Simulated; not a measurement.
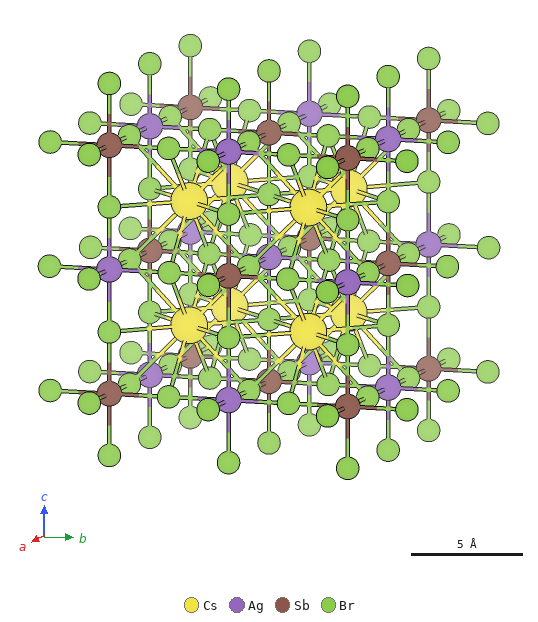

Figure 1. The input geometry (ball-and-stick view of the cell 4 times as large as that of the calculation, set on its symmetry axes, seen slightly off an axis; bonded neighbours outside the cell are drawn too). An atom can appear more than once, as a periodic image.

## Run report: Cs$_{2}$AgSbBr$_{6}$, single-point calculation

Cs$_{2}$AgSbBr$_{6}$ (Fm-3m, 10 atoms in the cell), computed with DFT r2SCAN, scalar-relativistic, plane waves, PAW, no spin polarisation.

The structure derives from a Materials Project entry.

Output
```
Engine: dft, x86_64-unknown-linux-gnu
Pseudopotentials: kind: paw
Pseudopotential: Cs, paw, valence charge 9, recommended cutoff 500 eV (meta_gga), Cs.paw
Pseudopotential: Ag, paw, valence charge 19, recommended cutoff 500 eV (meta_gga), Ag.paw
Pseudopotential: Sb, paw, valence charge 15, recommended cutoff 500 eV (meta_gga), Sb.paw
Pseudopotential: Br, paw, valence charge 7, recommended cutoff 500 eV (meta_gga), Br.paw
Functional definition: r2SCAN
  parameter k0 = 0.174
  parameter k1 = 0.065
  parameter a1 = 4.9479
  exchange = r2scan_x(k0 = k0, k1 = k1, a1 = a1)
  correlation = r2scan_c
Crystal: 10 atoms, lattice volume = 368.295 Å³
Basis set: ecut = 500 eV, 9377 PW (Γ), exchange–correlation on 240×240×240 points (64 copies of the dense FFT grid, shifted against one another)
Bands: 57, of which v1, the nominal top of the filled ones, is band 47 counted from 1 (46 counted from 0)
Symmetry: 48 space group operations
Space group: Fm-3m (ITA 225), of the structure as read, at distance tolerance 7.2e-5 Å
k-points: 8 of 64
Non-local potential: Cs, projectors of the file, l = 0: 3, l = 1: 2, l = 2: 2, l = 3: 2
Non-local potential: Ag, projectors of the file, l = 0: 3, l = 1: 2, l = 2: 2, l = 3: 1
Non-local potential: Sb, projectors of the file, l = 0: 2, l = 1: 2, l = 2: 2, l = 3: 2
Non-local potential: Br, projectors of the file, l = 0: 2, l = 1: 2, l = 2: 2
PAW form: soft (Blöchl's): semilocal exchange-correlation on the pseudo side does not see the compensation charge
PAW frozen core: Cs, regenerated for the run's functional (the file was generated under x = pbe(κ = 0.804, μ = 0.2195149727645171), c = pbe(β = 0.06672455060314922))
PAW frozen core: Ag, regenerated for the run's functional (the file was generated under x = pbe(κ = 0.804, μ = 0.2195149727645171), c = pbe(β = 0.06672455060314922))
PAW frozen core: Sb, regenerated for the run's functional (the file was generated under x = pbe(κ = 0.804, μ = 0.2195149727645171), c = pbe(β = 0.06672455060314922))
PAW frozen core: Br, regenerated for the run's functional (the file was generated under x = pbe(κ = 0.804, μ = 0.2195149727645171), c = pbe(β = 0.06672455060314922))
PAW one-centre angular grid: Cs, 302 points (default); XC on 160 Gauss nodes
PAW one-centre angular grid: Ag, 590 points (default); XC on 160 Gauss nodes
PAW one-centre angular grid: Sb, 590 points (default); XC on 160 Gauss nodes
PAW one-centre angular grid: Br, 302 points (default); XC on 160 Gauss nodes
Initial density: superposition of atomic densities (neutral atoms: chi_scale 0, normalization atom), corrected by the library's trained network
Initial wavefunctions: pseudopotential atomic-orbital guess
Functional: x = r2scan, c = r2scan; τ floored in thin density (d = 2e-4 eV/Å³)
SCF iter   1: F=—  HF=-42244.474859 eV  |F-HF|=—  |Δ(HF+E_count)|=         —  Δρ=3.66e-3  dr2=7.12e-2  dr2_τ=1.99e-2  ethr=1.77e-3  ⟨swp⟩=11.6  Hψ=2335  notcnv=0  defer=6
preconditioner: auto → Resta (q_TF=auto, 2.173 Å⁻¹)  ε∞=3.4  [insulator: Δε(μ)=1.258 eV  Ē_g=10.662 eV  σ=0.100 eV  W_gap=1.00  n_scr=58 (ndim 8)  ℏωp=16.4 eV  f_vac=0.046  D(μ)=0.00/eV (n_scr^D=0)  ε∞_Penn≈3.4]
SCF iter   2: F=—  HF=-42244.506373 eV  |F-HF|=—  |Δ(HF+E_count)|=   3.15e-2  Δρ=1.67e-3  dr2=7.80e-3  dr2_τ=1.08e-3  ethr=7.58e-5  ⟨swp⟩=2.1  Hψ=841  notcnv=0  defer=46
SCF iter   3: F=—  HF=-42244.506204 eV  |F-HF|=—  |Δ(HF+E_count)|=   1.70e-4  Δρ=6.87e-4  dr2=1.69e-3  dr2_τ=9.78e-5  ethr=8.29e-6  ⟨swp⟩=2.0  Hψ=695  notcnv=0  defer=22
automatic band count: iteration 3 solves 54 bands in place of 57: the levels show a gap, and the empty bands left out lie too high to hold charge; the band table lists the bands solved (type scf.n_extra_bands for more)
SCF iter   4: F=—  HF=-42244.506127 eV  |F-HF|=—  |Δ(HF+E_count)|=   7.62e-5  Δρ=1.49e-4  dr2=8.40e-5  dr2_τ=9.28e-6  ethr=1.80e-6  ⟨swp⟩=2.0  Hψ=690  notcnv=0  defer=22
SCF iter   5: F=—  HF=-42244.506390 eV  |F-HF|=—  |Δ(HF+E_count)|=   2.63e-4  Δρ=4.95e-5  dr2=9.79e-6  dr2_τ=6.99e-7  ethr=8.93e-8  ⟨swp⟩=2.0  Hψ=673  notcnv=0  defer=22
SCF iter   6: F=—  HF=-42244.506393 eV  |F-HF|=—  |Δ(HF+E_count)|=   2.98e-6  Δρ=1.04e-5  dr2=4.39e-7  dr2_τ=2.50e-8  ethr=1.04e-8  ⟨swp⟩=2.0  Hψ=778  notcnv=0  defer=22
SCF iter   7: F=-42244.506394 eV  HF=-42244.506394 eV  |F-HF|=1.24e-8  |Δ(HF+E_count)|=   2.57e-7  Δρ=2.60e-6  dr2=4.51e-8  dr2_τ=2.08e-9  ethr=1.06e-10  ⟨swp⟩=13.8  Hψ=2271  notcnv=0
SCF 1 converged in 7 iterations: F = -42244.506394 eV  dr2 = 4.51e-8
  greatest PAW one-centre occupation: 1.002 electrons in one spin orbital (limit 2), on the Ag atom at site 2 (counted from 0), in its partial waves of l = 1
SCF converged after 7 iterations
Free energy (F): -42244.506394 eV
Harris-Foulkes:  -42244.506394 eV  (|F-HF|=1.24e-8)
Internal energy: -42244.506394 eV  (E = F + TS)
E sigma→0 (E₀):  -42244.506394 eV
Fermi energy:    4.310054 eV
--- Per-component energies (eV) ---
  E_band       = -975.498911
  E_kinetic    = 1818.536880
  E_local      = -8572.651429  (includes V_loc(G=0)·N_el)
  E_nonlocal   = 923.654116
  E_hartree    = 3571.523970
  E_xc         = -2132.810536
  E_vxc        = -1324.980920  (∫ρ·V_xc dr)
  E_paw        = -32332.618316  (= ΣΔE_a)
  E_vpaw       = -1037.237485  (= ΣTr[D̂ρ^β])
  E_aug_tail   = 0.000053  (compensation charges beyond the density's cutoff)
  E_vtau       = 74.130273  (kinetic-family band-sum trace: ∫τ·v_τ [+ j·A + Jᵃ·Aᵃ] dr)
  E_ewald      = -5519.288455
  E_core_change = -0.852678  (= ΣΔE_core)
  E_smearing   = -0.000000  (= −TS)
  E_closure    = 0.000000  (closes the sum)
  Σ components = -42244.506394   (vs F -42244.506394, Δ=0.00e0)
--- Forces (eV/Å), atoms counted from 1 ---
  atom   1  Cs     0.00000000    -0.00000000    -0.00000000
  atom   2  Cs     0.00000000    -0.00000000     0.00000000
  atom   3  Ag     0.00000000    -0.00000000    -0.00000000
  atom   4  Sb    -0.00000000    -0.00000000     0.00000000
  atom   5  Br    -0.01065556    -0.00000000    -0.00000000
  atom   6  Br    -0.00000000     0.00000000    -0.01065556
  atom   7  Br     0.01065556     0.00000000     0.00000000
  atom   8  Br     0.00000000    -0.01065556     0.00000000
  atom   9  Br    -0.00000000     0.01065556     0.00000000
  atom  10  Br     0.00000000    -0.00000000     0.01065556
  max |Σ_I F_I| component: 1.33e-17 eV/Å
--- Stress (GPa, compression-positive) ---
       -0.838862       0.000000      -0.000000
       -0.000000      -0.838862       0.000000
        0.000000       0.000000      -0.838862
  P = ⅓ Tr σ = -0.8389 GPa (-8.389 kbar)
--- Band table (eV; the first three rows and the last of 8) ---
  k-point 0: bands = ["-89.1535", "-51.8266", "-51.8266", "-51.8266", "-26.8057", "-26.8057", "-26.8012", "-26.8012", "-26.8012", "-17.8114", "-17.8060", "-11.5803", "-11.0859", "-11.0859", "-11.0859", "-10.9123", "-10.9123", "-5.6803", "-4.3329", "-4.3329", "-4.3329", "-4.2777", "-4.2777", "-4.2777", "-0.7801", "-0.7801", "-0.7801", "-0.2176", "-0.2176", "0.2701", "0.2701", "0.2701", "1.1212", "1.3712", "1.3712", "1.3712", "1.6862", "1.6862", "1.6862", "1.8622", "1.8622", "1.8622", "2.2660", "2.2660", "2.2660", "2.6359", "2.6359", "5.9544", "5.9544", "5.9544", "7.7326", "8.5671", "8.5671", "8.9918"]
  k-point 1: bands = ["-89.1535", "-51.8266", "-51.8266", "-51.8266", "-26.8057", "-26.8057", "-26.8012", "-26.8012", "-26.8012", "-17.8105", "-17.8067", "-11.5381", "-11.1463", "-11.0703", "-11.0703", "-10.9303", "-10.9303", "-5.6154", "-4.3161", "-4.3161", "-4.2937", "-4.2764", "-4.2764", "-4.2559", "-1.0857", "-0.9024", "-0.9024", "0.1394", "0.1394", "0.2802", "0.3192", "0.3192", "1.0391", "1.2562", "1.2562", "1.4214", "1.6769", "1.6769", "1.7622", "1.8465", "1.8465", "1.9933", "1.9933", "2.1337", "2.1732", "2.3303", "2.3303", "5.4475", "6.5415", "6.5415", "8.2665", "8.9103", "8.9103", "9.1839"]
  k-point 2: bands = ["-89.1535", "-51.8266", "-51.8266", "-51.8266", "-26.8057", "-26.8057", "-26.8012", "-26.8012", "-26.8012", "-17.8084", "-17.8084", "-11.4778", "-11.2245", "-11.0492", "-11.0492", "-10.9538", "-10.9538", "-5.5483", "-4.2874", "-4.2874", "-4.2870", "-4.2870", "-4.2445", "-4.2430", "-1.3308", "-0.9772", "-0.9772", "0.3259", "0.3702", "0.3702", "0.7211", "0.7211", "0.7829", "1.1663", "1.1663", "1.1715", "1.1715", "1.4865", "1.6895", "1.6895", "1.9303", "1.9724", "1.9724", "1.9886", "2.1825", "2.1825", "2.5587", "4.9148", "7.1295", "7.1295", "9.0407", "9.2130", "9.4416", "9.4416"]
  k-point 7: bands = ["-89.1535", "-51.8266", "-51.8266", "-51.8266", "-26.8057", "-26.8057", "-26.8012", "-26.8012", "-26.8012", "-17.8083", "-17.8083", "-11.4581", "-11.1669", "-11.0915", "-11.0915", "-10.9765", "-10.9378", "-5.5366", "-4.2711", "-4.2711", "-4.2681", "-4.2664", "-4.2475", "-4.2470", "-1.1151", "-0.6405", "-0.6405", "-0.2274", "0.0311", "0.2971", "0.2971", "0.4285", "1.0398", "1.0672", "1.0672", "1.2529", "1.3520", "1.4206", "1.4206", "1.7404", "1.7404", "1.8043", "1.9289", "2.0345", "2.0345", "2.1439", "3.5995", "6.1691", "6.5086", "6.5086", "8.9138", "9.8043", "9.8043", "9.9728"]
```

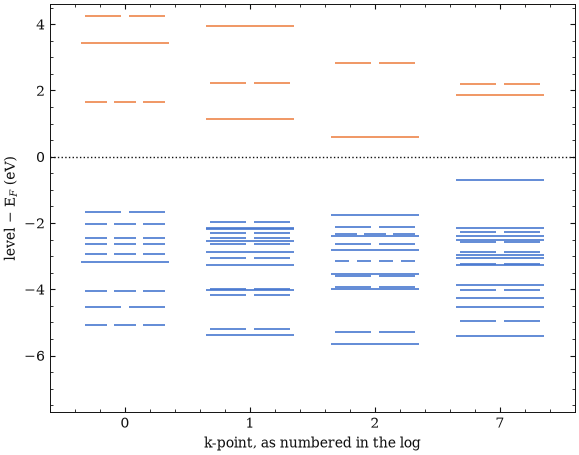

Figure 2. Kohn–Sham levels near the Fermi level (dotted) at the few k-points that the log prints; levels within 0.02 eV of each other stand side by side. Among these points the highest filled and lowest empty levels are 1.32 eV apart; the gap on the full mesh, 1.21 eV, has an edge at a point that isn't printed.

This output came from the following input.

Input
```yaml
crystal:
  lattice:
    - [0.0, 5.689253, 5.689253]
    - [5.689253, 0.0, 5.689253]
    - [5.689253, 5.689253, 0.0]
  atoms:
    - { symbol: Cs, position: [0.75, 0.75, 0.75] }
    - { symbol: Cs, position: [0.25, 0.25, 0.25] }
    - { symbol: Ag, position: [0.5, 0.5, 0.5] }
    - { symbol: Sb, position: [0.0, 0.0, 0.0] }
    - { symbol: Br, position: [0.751554, 0.248446, 0.248446] }
    - { symbol: Br, position: [0.248446, 0.248446, 0.751554] }
    - { symbol: Br, position: [0.248446, 0.751554, 0.751554] }
    - { symbol: Br, position: [0.248446, 0.751554, 0.248446] }
    - { symbol: Br, position: [0.751554, 0.248446, 0.751554] }
    - { symbol: Br, position: [0.751554, 0.751554, 0.248446] }
basis:
  ecutwfc: 500
kpoints:
  mp_grid: { grid: [4, 4, 4] }
hamiltonian:
  xc: r2scan
scf:
  occupations: { method: gaussian, width: 0.1 }
output:
  forces: true
  stress: true
  eigenvalues: true
```

Launch command:
```bash
dft run input.yaml --threads 2 --pin off --max-ram 5120MiB --backend cpu --events-out ev --progress --plain --runs-dir out
```

Summary

- outcome: converged
- space group (tolerance 0.01 Å): Fm-3m (225)
- electrons treated: 94
- free energy: −42244.5064 eV
- Fermi energy: 4.310 eV
- gap on the k-point mesh: 1.21 eV
- pressure: −0.84 GPa
- largest force (length of the vector): 0.011 eV/Å
- hardware: 2 threads of Oxide Virtual Turin-like (Zen 5), 32 GiB of memory available, shared host
- wall time: 9.7 s (CPU time 18 s)
- peak memory: 1.7 GiB
